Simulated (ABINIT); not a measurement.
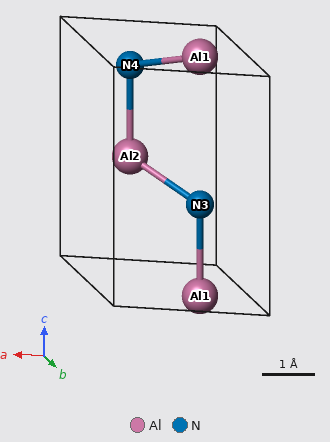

**Figure 1.** The input geometry (ball-and-stick view of the cell of the calculation, seen at an oblique angle; atoms are numbered from 1 in the order of the input). Near neighbours in the crystal (not all of them lie inside the picture): Al has 4 N at 1.87 to 1.88 Å; N has 4 Al at 1.87 to 1.88 Å.

## Single-point calculation, with input and output: AlN

The run: single-point calculation of AlN (4 atoms in the cell). Method and program: Kohn-Sham DFT of a periodic cell, LDA, PseudoDojo NC SR LDA v0.4.1 standard, no spin polarisation (ABINIT 10.8.3).

The structure derives from an entry of the Crystallography Open Database.

**Input file**
```
pp_dirpath "./"
pseudos "Al.upf, N.upf"

acell 3*1.0 Angstrom
rprim
     3.0822318700     0.0000000000     0.0000000000
    -1.5411159400     2.6692911000     0.0000000000
     0.0000000000     0.0000000000     4.9335779000
ntypat 2
znucl 13 7
natom 4
typat 1 1 2 2
xcart
    -0.0000000354     3.3628194341    -0.0091280716
     2.9122870694     1.6814096918     4.6524274512
    -0.0000000354     3.3628194341     3.5519102689
     2.9122870694     1.6814096918     8.2134657916
chkprim 0
chksymtnons 0
tolsym 1.0e-6

ecut 1142.878222 eV

kptopt 1
ngkpt 8 8 4
nshiftk 1
shiftk 0.0 0.0 0.0

ixc 7

nband 12
occopt 3
tsmear 0.00183747

nstep 100
tolvrs 1.0e-10

iomode 3
prtwf 0
prtden 0
prteig 0
prtebands 0
enunit 2
```

Hardware: 1 thread of Intel Xeon @ 2.90GHz (Ice Lake), 192 GiB of memory available, shared host.

Command:
```bash
abinit run.abi > log 2>&1
```

**The program's output**
```
.Version 10.8.3 of ABINIT
 Symmetries : space group P6_3 m c (#186); Bravais hP (primitive hexag.)
================================================================================
 Values of the parameters that define the memory need of the present run
     intxc =       0    ionmov =       0      iscf =       7    lmnmax =       6
     lnmax =       6     mgfft =      60  mpssoang =       3    mqgrid =    3001
     natom =       4  nloc_mem =       1    nspden =       1   nspinor =       1
    nsppol =       1      nsym =      12    n1xccc =    2501    ntypat =       2
    occopt =       3   xclevel =       1
       mpw =        3590          nfft =       77760          nkpt =          30
================================================================================
================================================================================

--------------------------------------------------------------------------------
------------- Echo of variables that govern the present computation ------------
--------------------------------------------------------------------------------
 -outvars: echo values of preprocessed input variables --------
            acell      1.8897261259E+00  1.8897261259E+00  1.8897261259E+00 Bohr
              amu      2.69815390E+01  1.40067400E+01
          chkprim           0
      chksymtnons           0
             ecut      4.20000000E+01 Hartree
           enunit           2
              ixc           7
         kptrlatt        8    0    0      0    8    0      0    0    4
          kptrlen      3.72924442E+01
            natom           4
            nband          12
            ngfft          36      36      60
             nkpt          30
            nstep         100
             nsym          12
           ntypat           2
           occopt           3
           prtden           0
        prtebands           0
           prteig           0
            prtwf           0
            rprim      3.0822318700E+00  0.0000000000E+00  0.0000000000E+00
                      -1.5411159400E+00  2.6692911000E+00  0.0000000000E+00
                       0.0000000000E+00  0.0000000000E+00  4.9335779000E+00
          spgroup         186
           tolsym      1.00000000E-06
           tolvrs      1.00000000E-10
           tsmear      1.83747000E-03 Hartree
            typat      1  1  2  2
           xangst     -3.8555439103E-09  1.7795273991E+00 -4.8303691157E-03
                       1.5411159328E+00  8.8976369909E-01  2.4619585809E+00
                      -3.8555439103E-09  1.7795273991E+00  1.8795899665E+00
                       1.5411159328E+00  8.8976369909E-01  4.3463789165E+00
            xcart     -7.2859220568E-09  3.3628194178E+00 -9.1280747156E-03
                       2.9122870413E+00  1.6814097081E+00  4.6524274512E+00
                      -7.2859220568E-09  3.3628194178E+00  3.5519102657E+00
                       2.9122870413E+00  1.6814097081E+00  8.2134657917E+00
             xred      3.3333333299E-01  6.6666666633E-01 -9.7908033755E-04
                       6.6666666633E-01  3.3333333299E-01  4.9902091966E-01
                       3.3333333299E-01  6.6666666633E-01  3.8097907941E-01
                       6.6666666633E-01  3.3333333299E-01  8.8097907941E-01
            znucl       13.00000    7.00000

================================================================================

 chkinp: Checking input parameters for consistency.

================================================================================
== DATASET  1 ==================================================================

--- !DatasetInfo
iteration_state: {dtset: 1, }
dimensions: {natom: 4, nkpt: 30, mband: 12, nsppol: 1, nspinor: 1, nspden: 1, mpw: 3590, }
cutoff_energies: {ecut:  42.0, pawecutdg:  -1.0, }
electrons: {nelect:   1.60000000E+01, charge:   0.00000000E+00, occopt:   3.00000000E+00, tsmear:   1.83747000E-03, }
meta: {optdriver: 0, ionmov: 0, optcell: 0, iscf: 7, paral_kgb: 0, }
...

 Exchange-correlation functional for the present dataset will be:
  LDA: Perdew-Wang 92 LSD fit to Ceperley-Alder data - ixc=7
  J.P.Perdew and Y.Wang, PRB 45, 13244 (1992)

 Real(R)+Recip(G) space primitive vectors, cartesian coordinates (Bohr,Bohr^-1):
 R(1)=  5.8245741  0.0000000  0.0000000  G(1)=  0.1716864  0.0991232  0.0000000
 R(2)= -2.9122871  5.0442291  0.0000000  G(2)=  0.0000000  0.1982463  0.0000000
 R(3)=  0.0000000  0.0000000  9.3231111  G(3)=  0.0000000  0.0000000  0.1072603
 Unit cell volume ucvol=  2.7391754E+02 bohr^3
 Angles (23,13,12)=  9.00000000E+01  9.00000000E+01  1.20000000E+02 degrees

 getcut: wavevector=  0.0000  0.0000  0.0000  ngfft=  36  36  60
         ecut(hartree)=     42.000   => boxcut(ratio)=   2.11860

--- Pseudopotential description ------------------------------------------------
- pspini: atom type   1  psp file is ./Al.upf
12 -1012 2 -1 1854                            pspcod,pspxc,lmax,lloc,mmax
     nproj     2     2     2

- pspini: atom type   2  psp file is ./N.upf
12 -1012 1 -1 1058                            pspcod,pspxc,lmax,lloc,mmax
     nproj     2     2     0

   1.88229268E+02                                ecore*ucvol(ha*bohr**3)
--------------------------------------------------------------------------------

================================================================================

--- !BeginCycle
iteration_state: {dtset: 1, }
solver: {iscf: 7, nstep: 100, nline: 4, wfoptalg: 0, }
tolerances: {tolvrs: 1.00E-10, }
...

     iter   Etot(hartree)      deltaE(h)  residm     vres2
 ETOT  1  -25.357239961276    -2.536E+01 6.165E-02 1.320E+03
 ETOT  2  -25.432667787642    -7.543E-02 6.192E-02 1.019E+03
 ETOT  3  -25.686470252405    -2.538E-01 3.014E-02 2.726E+00
 ETOT  4  -25.687431299442    -9.610E-04 9.949E-03 8.751E-02
 ETOT  5  -25.687447090379    -1.579E-05 1.691E-03 1.109E-03
 ETOT  6  -25.687447214786    -1.244E-07 2.253E-03 9.207E-05
 ETOT  7  -25.687447240317    -2.553E-08 1.527E-03 3.082E-07
 ETOT  8  -25.687447240345    -2.741E-11 2.650E-03 1.331E-07
 ETOT  9  -25.687447240380    -3.593E-11 8.581E-04 3.596E-09
 ETOT 10  -25.687447240382    -1.069E-12 1.044E-03 1.524E-12

 At SCF step   10       vres2   =  1.52E-12 < tolvrs=  1.00E-10 =>converged.

 Cartesian components of stress tensor (hartree/bohr^3)
  sigma(1 1)=  5.69656846E-07  sigma(3 2)=  0.00000000E+00
  sigma(2 2)=  5.69656421E-07  sigma(3 1)=  0.00000000E+00
  sigma(3 3)=  6.89513813E-07  sigma(2 1)=  4.70024112E-12

--- !ResultsGS
iteration_state: {dtset: 1, }
comment   : Summary of ground state results
lattice_vectors:
- [  5.8245741,   0.0000000,   0.0000000, ]
- [ -2.9122871,   5.0442291,   0.0000000, ]
- [  0.0000000,   0.0000000,   9.3231111, ]
lattice_lengths: [   5.82457,    5.82457,    9.32311, ]
lattice_angles: [ 90.000,  90.000, 120.000, ] # degrees, (23, 13, 12)
lattice_volume:   2.7391754E+02
convergence: {deltae: -1.069E-12, res2:  1.524E-12, residm:  1.044E-03, diffor: null, }
etotal    :  -2.56874472E+01
entropy   :   0.00000000E+00
fermie    :   2.80389608E-01
cartesian_stress_tensor: # hartree/bohr^3
- [  5.69656846E-07,   4.70024112E-12,   0.00000000E+00, ]
- [  4.70024112E-12,   5.69656421E-07,   0.00000000E+00, ]
- [  0.00000000E+00,   0.00000000E+00,   6.89513813E-07, ]
pressure_GPa:  -1.7935E-02
xred      :
- [  3.3333E-01,   6.6667E-01,  -9.7908E-04, Al]
- [  6.6667E-01,   3.3333E-01,   4.9902E-01, Al]
- [  3.3333E-01,   6.6667E-01,   3.8098E-01,  N]
- [  6.6667E-01,   3.3333E-01,   8.8098E-01,  N]
cartesian_forces: # hartree/bohr
- [  1.77519549E-26,  -5.12454794E-27,   4.03393093E-06, ]
- [  5.91731830E-27,   8.54091329E-27,   4.03393093E-06, ]
- [ -1.18346366E-26,  -1.53736439E-26,  -4.03393093E-06, ]
- [ -1.18346366E-26,   1.19572786E-26,  -4.03393093E-06, ]
force_length_stats: {min:   4.03393093E-06, max:   4.03393093E-06, mean:   4.03393093E-06, }
...

 Integrated electronic density in atomic spheres:
 ------------------------------------------------
 Atom  Sphere_radius  Integrated_density
    1        2.00000          1.16221034
    2        2.00000          1.16221034
    3        2.00000          5.40279584
    4        2.00000          5.40279584
================================================================================

 ----iterations are completed or convergence reached----

 Mean square residual over all n,k,spin=   51.516E-07; max=  10.435E-04
 reduced coordinates (array xred) for    4 atoms
       0.333333332994      0.666666666327     -0.000979080338
       0.666666666328      0.333333332994      0.499020919662
       0.333333332994      0.666666666327      0.380979079407
       0.666666666328      0.333333332994      0.880979079407
 rms dE/dt=  2.1713E-05; max dE/dt=  3.7571E-05; dE/dt below (all hartree)
    1      -0.000000000000      0.000000000000     -0.000037646112
    2       0.000000000000     -0.000000000000     -0.000037646112
    3       0.000000000000      0.000000000000      0.000037571460
    4       0.000000000000     -0.000000000000      0.000037571460

 cartesian coordinates (angstrom) at end:
    1     -0.00000000385554     1.77952739909428    -0.00483036911565
    2      1.54111593281112     0.88976369909428     2.46195858088435
    3     -0.00000000385554     1.77952739909428     1.87958996652391
    4      1.54111593281112     0.88976369909428     4.34637891652392

 cartesian forces (hartree/bohr) at end:
    1      0.00000000000000    -0.00000000000000     0.00000403393093
    2      0.00000000000000     0.00000000000000     0.00000403393093
    3     -0.00000000000000    -0.00000000000000    -0.00000403393093
    4     -0.00000000000000     0.00000000000000    -0.00000403393093
 frms,max,avg= 2.3289911E-06 4.0339309E-06   0.000E+00  0.000E+00  4.004E-09 h/b

 cartesian forces (eV/Angstrom) at end:
    1      0.00000000000000    -0.00000000000000     0.00020743306851
    2      0.00000000000000     0.00000000000000     0.00020743306851
    3     -0.00000000000000    -0.00000000000000    -0.00020743306851
    4     -0.00000000000000     0.00000000000000    -0.00020743306851
 frms,max,avg= 1.1976154E-04 2.0743307E-04   0.000E+00  0.000E+00  2.059E-07 e/A
 length scales=  1.889726125908  1.889726125908  1.889726125908 bohr
              =  1.000000000000  1.000000000000  1.000000000000 angstroms
 Fermi (or HOMO) energy (hartree) =   0.28039   Average Vxc (hartree)=  -0.40754
 Eigenvalues (hartree) for nkpt=  30  k points:
 kpt#   1, nband= 12, wtk=  0.00391, kpt=  0.0000  0.0000  0.0000 (reduced coord)
  -0.33923   -0.25418   -0.00779    0.18647    0.18647    0.21090    0.21090    0.21929
   0.38433    0.46917    0.62780    0.63011
      occupation numbers for kpt#   1
   2.00000    2.00000    2.00000    2.00000    2.00000    2.00000    2.00000    2.00000
   0.00000    0.00000    0.00000    0.00000
 prteigrs : prtvol=0 or 1, do not print more k-points.

 Fermi (or HOMO) energy (eV) =   7.62979   Average Vxc (eV)= -11.08965
 Eigenvalues (   eV  ) for nkpt=  30  k points:
 kpt#   1, nband= 12, wtk=  0.00391, kpt=  0.0000  0.0000  0.0000 (reduced coord)
  -9.23101   -6.91671   -0.21191    5.07405    5.07405    5.73879    5.73879    5.96729
  10.45811   12.76681   17.08323   17.14625
 prteigrs : prtvol=0 or 1, do not print more k-points.

--- !EnergyTerms
iteration_state     : {dtset: 1, }
comment             : Components of total free energy in Hartree
kinetic             :  1.65200457911334E+01
hartree             :  5.56077011755730E+00
xc                  : -8.53211693833718E+00
Ewald energy        : -2.19578536814428E+01
psp_core            :  6.87174946161199E-01
local_psp           : -1.65267902872696E+01
non_local_psp       : -1.43867718818387E+00
internal            : -2.56874472403815E+01
'-kT*entropy'       :  1.25294870812291E-15
total_energy        : -2.56874472403815E+01
total_energy_eV     : -6.98991048531280E+02
band_energy         :  4.07433786869411E-01
...

 Cartesian components of stress tensor (hartree/bohr^3)
  sigma(1 1)=  5.69656846E-07  sigma(3 2)=  0.00000000E+00
  sigma(2 2)=  5.69656421E-07  sigma(3 1)=  0.00000000E+00
  sigma(3 3)=  6.89513813E-07  sigma(2 1)=  4.70024112E-12

-Cartesian components of stress tensor (GPa)         [Pressure= -1.7935E-02 GPa]
- sigma(1 1)=  1.67598830E-02  sigma(3 2)=  0.00000000E+00
- sigma(2 2)=  1.67598705E-02  sigma(3 1)=  0.00000000E+00
- sigma(3 3)=  2.02861967E-02  sigma(2 1)=  1.38285868E-07

== END DATASET(S) ==============================================================
================================================================================

 -outvars: echo values of variables after computation  --------
            acell      1.8897261259E+00  1.8897261259E+00  1.8897261259E+00 Bohr
           etotal     -2.5687447240E+01
            fcart      1.7751954899E-26 -5.1245479362E-27  4.0339309279E-06
                       5.9173182998E-27  8.5409132936E-27  4.0339309279E-06
                      -1.1834636600E-26 -1.5373643931E-26 -4.0339309279E-06
                      -1.1834636600E-26  1.1957278573E-26 -4.0339309279E-06
            rprim      3.0822318700E+00  0.0000000000E+00  0.0000000000E+00
                      -1.5411159400E+00  2.6692911000E+00  0.0000000000E+00
                       0.0000000000E+00  0.0000000000E+00  4.9335779000E+00
           strten      5.6965684569E-07  5.6965642082E-07  6.8951381262E-07
                       0.0000000000E+00  0.0000000000E+00  4.7002411220E-12
           xangst     -3.8555439103E-09  1.7795273991E+00 -4.8303691157E-03
                       1.5411159328E+00  8.8976369909E-01  2.4619585809E+00
                      -3.8555439103E-09  1.7795273991E+00  1.8795899665E+00
                       1.5411159328E+00  8.8976369909E-01  4.3463789165E+00
             xred      3.3333333299E-01  6.6666666633E-01 -9.7908033755E-04
                       6.6666666633E-01  3.3333333299E-01  4.9902091966E-01
                       3.3333333299E-01  6.6666666633E-01  3.8097907941E-01
                       6.6666666633E-01  3.3333333299E-01  8.8097907941E-01
 Calculation completed.
```

**Results in brief**

| quantity | value |
| --- | --- |
| outcome | converged |
| space group (tolerance 0.01 Å) | P6₃mc (186) |
| electrons treated | 16 |
| free energy | −698.9910 eV |
| Fermi energy | 7.630 eV |
| gap on the k-point mesh | 4.49 eV |
| pressure | −0.02 GPa |
| largest force (length of the vector) | under 0.001 eV/Å |
| wall time | 33 s |
| peak memory | 0.09 GiB |
